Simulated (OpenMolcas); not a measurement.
**Multiconfigurational calculation, with input and output: Fe⁴⁺**

- system: Fe⁴⁺, among 6 point charges of −2 e at 1.64 Å, trigonal antiprism (D3d), axial distortion 0.99, whose field is part of the energies.
- method: state-averaged SS-CASPT2, IPEA shift 0.25, imaginary shift 0.1 hartree, closed shells 3s 3p correlated, active space 4 electrons in the shell 3d, basis ANO-RCC-VDZP, DKH2 scalar Hamiltonian, spin-orbit coupling by RASSI with atomic mean-field integrals (OpenMolcas)

## The input
```
&GATEWAY
Coord
1

Fe 0.0 0.0 0.0
Basis=ANO-RCC-VDZP
Group=XYZ
NoMove
AngMom=0.0 0.0 0.0
AMFI
XField
3 Angstrom 0
0.000000 1.329948 0.959603 -2.000000
1.151769 -0.664974 0.959603 -2.000000
1.151769 0.664974 -0.959603 -2.000000
&SEWARD
&RASSCF
FileOrb=start.orb
Symmetry=1
Spin=5
nActEl=4 0 0
Inactive=3 6
Ras2=5 0
CIRoot=5 5 1
SDav=5
CIMx=300
Iter=120 100
PrWF=0.3
OrbListing=Nothing
MaxOrb=0
>>> COPY $Project.JobIph JOB001
&RASSCF
FileOrb=start.orb
Symmetry=1
Spin=3
nActEl=4 0 0
Inactive=3 6
Ras2=5 0
CIRoot=45 45 1
SDav=45
CIMx=300
Iter=120 100
PrWF=0.3
OrbListing=Nothing
MaxOrb=0
>>> COPY $Project.JobIph JOB002
&RASSCF
FileOrb=start.orb
Symmetry=1
Spin=1
nActEl=4 0 0
Inactive=3 6
Ras2=5 0
CIRoot=50 50 1
SDav=50
CIMx=300
Iter=120 100
PrWF=0.3
OrbListing=Nothing
MaxOrb=0
>>> COPY $Project.JobIph JOB003
&RASSI
NrOfJobIphs=3 5 45 50
1 2 3 4 5
1 2 3 4 5 6 7 8 9 10 11 12 13 14 15 16 17 18 19 20 21 22 23 24 25 26 27
28 29 30 31 32 33 34 35 36 37 38 39 40 41 42 43 44 45
1 2 3 4 5 6 7 8 9 10 11 12 13 14 15 16 17 18 19 20 21 22 23 24 25 26 27
28 29 30 31 32 33 34 35 36 37 38 39 40 41 42 43 44 45 46 47 48 49 50
IphNames
JOB001
JOB002
JOB003
EJob
SpinOrbit
DIPRint=1.0
SOCoupling=1000.0
Subsets=2
Property=9
'ANGMOM' 1 'ANGMOM' 2 'ANGMOM' 3 'MLTPL  1' 1 'MLTPL  1' 2 'MLTPL  1' 3
'AMFI' 1 'AMFI' 2 'AMFI' 3
SOProperty=3
'ANGMOM' 1 'ANGMOM' 2 'ANGMOM' 3
>>> COPY JOB001 $Project.JobIph
&CASPT2
Multistate=5 1 2 3 4 5
NoMult
Frozen=2 3
IPEA=0.25
Imaginary=0.1
MaxIter=60
WThr=0.0 0.3 0.05
PrWF=0.5
NoMix
>>> COPY JOB002 $Project.JobIph
&CASPT2
Multistate=45 1 2 3 4 5 6 7 8 9 10 11 12 13 14 15 16 17 18 19 20 21 22
23 24 25 26 27 28 29 30 31 32 33 34 35 36 37 38 39 40 41 42 43 44 45
NoMult
Frozen=2 3
IPEA=0.25
Imaginary=0.1
MaxIter=60
WThr=0.0 0.3 0.05
PrWF=0.5
NoMix
>>> COPY JOB003 $Project.JobIph
&CASPT2
Multistate=50 1 2 3 4 5 6 7 8 9 10 11 12 13 14 15 16 17 18 19 20 21 22
23 24 25 26 27 28 29 30 31 32 33 34 35 36 37 38 39 40 41 42 43 44 45 46
47 48 49 50
NoMult
Frozen=2 3
IPEA=0.25
Imaginary=0.1
MaxIter=60
WThr=0.0 0.3 0.05
PrWF=0.5
NoMix
```

The file start.orb holds starting orbitals from an earlier step. A driver script formed the levels outside the program, from RASSI's spin-orbit matrix and the CASPT2 energies (for multi-state variants, the effective Hamiltonian), averaged over the components of each term or state. The log and the time are those of the CASPT2 step.

Hardware: 1 thread of Intel Xeon @ 2.50GHz (Skylake/Cascade Lake), 12 GiB of memory available, shared host.

Run as:
```bash
OMP_NUM_THREADS=1 MOLCAS_MEM=1689 MOLCAS_PROJECT=a pymolcas a.inp > a.log  # once for each step of the input, in one work folder
```

## Output (extracts)
```
--- CASPT2 ---
Orbital specifications:
      -----------------------

      Symmetry species                           1   2
                                                ag  au
      Frozen orbitals                            2   3
      Inactive orbitals                          1   3
      Active orbitals                            5   0
      Secondary orbitals                         7  13
      Deleted orbitals                           0   0
      Number of basis functions                 15  19
Type of calculation                        SS-CASPT2
      Fock operator                              state-specific
      IPEA shift                                 0.25
      Real shift                                 0.00
      Imaginary shift                            0.10
      The input orbitals will be transformed to quasi-canonical
Reference energy:       -1283.0075070142
      E2 (Non-variational):      -0.2333125918
      Shift correction:          -0.0000530480
      E2 (Variational):          -0.2333656398
      Total energy:           -1283.2408726540
      Residual norm:              0.0000006144
      Reference weight:           0.96797
      Contributions to the CASPT2 correlation energy
      Active & Virtual Only:         -0.0261005320
      One Inactive Excited:          -0.1157075636
      Two Inactive Excited:          -0.0915044963
Reference energy:       -1283.0075069901
      E2 (Non-variational):      -0.2332699291
      Shift correction:          -0.0000529352
      E2 (Variational):          -0.2333228644
      Total energy:           -1283.2408298545
      Residual norm:              0.0000000368
      Reference weight:           0.96799
      Contributions to the CASPT2 correlation energy
      Active & Virtual Only:         -0.0260650924
      One Inactive Excited:          -0.1157261956
      Two Inactive Excited:          -0.0914786412
::    CASPT2 Root  1     Total energy:  -1283.24087265
::    CASPT2 Root  2     Total energy:  -1283.24082985
::    CASPT2 Root  3     Total energy:  -1283.21483631
::    CASPT2 Root  4     Total energy:  -1283.21343364
::    CASPT2 Root  5     Total energy:  -1283.21349078
--- CASPT2 ---
Orbital specifications:
      -----------------------

      Symmetry species                           1   2
                                                ag  au
      Frozen orbitals                            2   3
      Inactive orbitals                          1   3
      Active orbitals                            5   0
      Secondary orbitals                         7  13
      Deleted orbitals                           0   0
      Number of basis functions                 15  19
Type of calculation                        SS-CASPT2
      Fock operator                              state-specific
      IPEA shift                                 0.25
      Real shift                                 0.00
      Imaginary shift                            0.10
      The input orbitals will be transformed to quasi-canonical
Reference energy:       -1282.8994424789
      E2 (Non-variational):      -0.2350676576
      Shift correction:          -0.0000572825
      E2 (Variational):          -0.2351249401
      Total energy:           -1283.1345674190
      Residual norm:              0.0000002222
      Reference weight:           0.96764
      Contributions to the CASPT2 correlation energy
      Active & Virtual Only:         -0.0269667757
      One Inactive Excited:          -0.1179386310
      Two Inactive Excited:          -0.0901622508
Reference energy:       -1282.8994424676
      E2 (Non-variational):      -0.2349863238
      Shift correction:          -0.0000571037
      E2 (Variational):          -0.2350434276
      Total energy:           -1283.1344858951
      Residual norm:              0.0000004385
      Reference weight:           0.96766
      Contributions to the CASPT2 correlation energy
      Active & Virtual Only:         -0.0269950974
      One Inactive Excited:          -0.1178305020
      Two Inactive Excited:          -0.0901607245
::    CASPT2 Root  1     Total energy:  -1283.13456742
::    CASPT2 Root  2     Total energy:  -1283.13448590
::    CASPT2 Root  3     Total energy:  -1283.13340926
::    CASPT2 Root  4     Total energy:  -1283.11871677
::    CASPT2 Root  5     Total energy:  -1283.11844312
::    CASPT2 Root  6     Total energy:  -1283.11864220
::    CASPT2 Root  7     Total energy:  -1283.11828989
::    CASPT2 Root  8     Total energy:  -1283.11820714
::    CASPT2 Root  9     Total energy:  -1283.11398370
::    CASPT2 Root 10     Total energy:  -1283.11398247
::    CASPT2 Root 11     Total energy:  -1283.11355045
::    CASPT2 Root 12     Total energy:  -1283.11061066
::    CASPT2 Root 13     Total energy:  -1283.09258725
::    CASPT2 Root 14     Total energy:  -1283.09288324
::    CASPT2 Root 15     Total energy:  -1283.10041091
::    CASPT2 Root 16     Total energy:  -1283.09122701
::    CASPT2 Root 17     Total energy:  -1283.08821937
::    CASPT2 Root 18     Total energy:  -1283.08802989
::    CASPT2 Root 19     Total energy:  -1283.08782482
::    CASPT2 Root 20     Total energy:  -1283.08711535
::    CASPT2 Root 21     Total energy:  -1283.08708174
::    CASPT2 Root 22     Total energy:  -1283.08232896
::    CASPT2 Root 23     Total energy:  -1283.08169532
::    CASPT2 Root 24     Total energy:  -1283.08183852
::    CASPT2 Root 25     Total energy:  -1283.06376422
::    CASPT2 Root 26     Total energy:  -1283.06290117
::    CASPT2 Root 27     Total energy:  -1283.06295793
::    CASPT2 Root 28     Total energy:  -1283.06302950
::    CASPT2 Root 29     Total energy:  -1283.06297892
::    CASPT2 Root 30     Total energy:  -1283.06304959
--- CASPT2 ---
Orbital specifications:
      -----------------------

      Symmetry species                           1   2
                                                ag  au
      Frozen orbitals                            2   3
      Inactive orbitals                          1   3
      Active orbitals                            5   0
      Secondary orbitals                         7  13
      Deleted orbitals                           0   0
      Number of basis functions                 15  19
Type of calculation                        SS-CASPT2
      Fock operator                              state-specific
      IPEA shift                                 0.25
      Real shift                                 0.00
      Imaginary shift                            0.10
      The input orbitals will be transformed to quasi-canonical
Reference energy:       -1282.8385105114
      E2 (Non-variational):      -0.2394069713
      Shift correction:          -0.0000578132
      E2 (Variational):          -0.2394647845
      Total energy:           -1283.0779752958
      Residual norm:              0.0000001163
      Reference weight:           0.96697
      Contributions to the CASPT2 correlation energy
      Active & Virtual Only:         -0.0269838847
      One Inactive Excited:          -0.1222011710
      Two Inactive Excited:          -0.0902219157
Reference energy:       -1282.8383530174
      E2 (Non-variational):      -0.2394422984
      Shift correction:          -0.0000581466
      E2 (Variational):          -0.2395004450
      Total energy:           -1283.0778534625
      Residual norm:              0.0000001776
      Reference weight:           0.96690
      Contributions to the CASPT2 correlation energy
      Active & Virtual Only:         -0.0269065120
      One Inactive Excited:          -0.1226562550
      Two Inactive Excited:          -0.0898795314
::    CASPT2 Root  1     Total energy:  -1283.07797530
::    CASPT2 Root  2     Total energy:  -1283.07785346
::    CASPT2 Root  3     Total energy:  -1283.07806964
::    CASPT2 Root  4     Total energy:  -1283.07382908
::    CASPT2 Root  5     Total energy:  -1283.07370929
::    CASPT2 Root  6     Total energy:  -1283.05943040
::    CASPT2 Root  7     Total energy:  -1283.06698645
::    CASPT2 Root  8     Total energy:  -1283.06305176
::    CASPT2 Root  9     Total energy:  -1283.06333837
::    CASPT2 Root 10     Total energy:  -1283.06233759
::    CASPT2 Root 11     Total energy:  -1283.05776202
::    CASPT2 Root 12     Total energy:  -1283.05706279
::    CASPT2 Root 13     Total energy:  -1283.05702362
::    CASPT2 Root 14     Total energy:  -1283.03352956
::    CASPT2 Root 15     Total energy:  -1283.03288192
::    CASPT2 Root 16     Total energy:  -1283.03262082
::    CASPT2 Root 17     Total energy:  -1283.04315920
::    CASPT2 Root 18     Total energy:  -1283.04296837
::    CASPT2 Root 19     Total energy:  -1283.03202504
::    CASPT2 Root 20     Total energy:  -1283.01153343
::    CASPT2 Root 21     Total energy:  -1283.01108279
::    CASPT2 Root 22     Total energy:  -1283.01117890
::    CASPT2 Root 23     Total energy:  -1283.02098367
::    CASPT2 Root 24     Total energy:  -1283.02033839
::    CASPT2 Root 25     Total energy:  -1282.99117186
::    CASPT2 Root 26     Total energy:  -1282.99135341
::    CASPT2 Root 27     Total energy:  -1282.98993899
::    CASPT2 Root 28     Total energy:  -1282.99012601
::    CASPT2 Root 29     Total energy:  -1282.97468596
::    CASPT2 Root 30     Total energy:  -1282.97445726
```

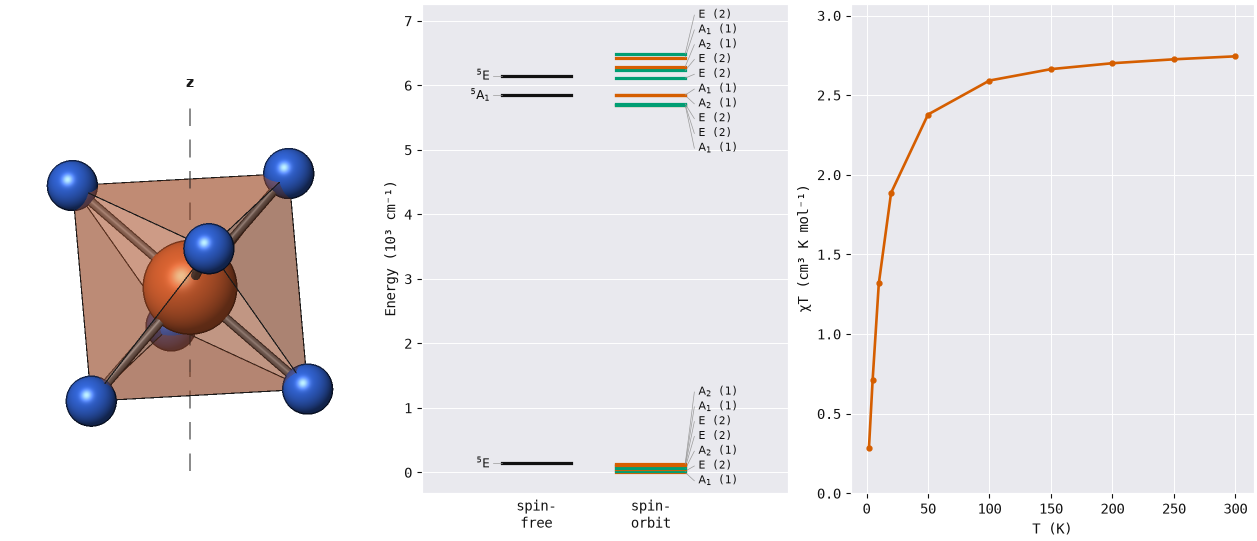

*Fe⁴⁺ (3d⁴) among 6 point charges of −2 e at 1.64 Å, arranged as: trigonal antiprism (D3d), axial distortion 0.99, with its levels and susceptibility. Labels give the representation in O, Td, D4 or D3 as the site allows (double group for half-integer spin) where it could be assigned and, in brackets, the degeneracy; spin-free states, where drawn, share the zero of the spin-orbit levels. Powder susceptibility by Van Vleck's formula.*

The ground level is A₁, non-degenerate, 100 % from states of spin multiplicity 5. The next level lies at 19 cm⁻¹ (E). The lowest spin-free state is ⁵E, from the free-ion D term; of the same spin there follow at 5,710 cm⁻¹ (⁵A₁) and 6,010 cm⁻¹ (⁵E) above it. χT is 0.286 cm³ K mol⁻¹ at 2 K and 2.74 at 300 K, an effective moment of 4.69 μB.

## Summary

- outcome: converged
- energy of the lowest spin-free term: −1283.24085 hartree
- energy of the lowest spin-orbit level: −1283.24149 hartree
- CASPT2 correlation energy: −0.2333 hartree
- largest spread among components of a term: 161.8 cm⁻¹
- lowest reference weight: 0.955
- wall time: 12 s

## Notes

The components of ¹E, which symmetry makes degenerate, are split by 162 cm⁻¹ in CASPT2, and those of 8 more by over 50 cm⁻¹. This is an artefact; the levels of such states rest on averages and are uncertain by about as much. Limits: point charges lack covalency, field too small at true ligand charges; small active space favours high spin, ground spin may be wrong.
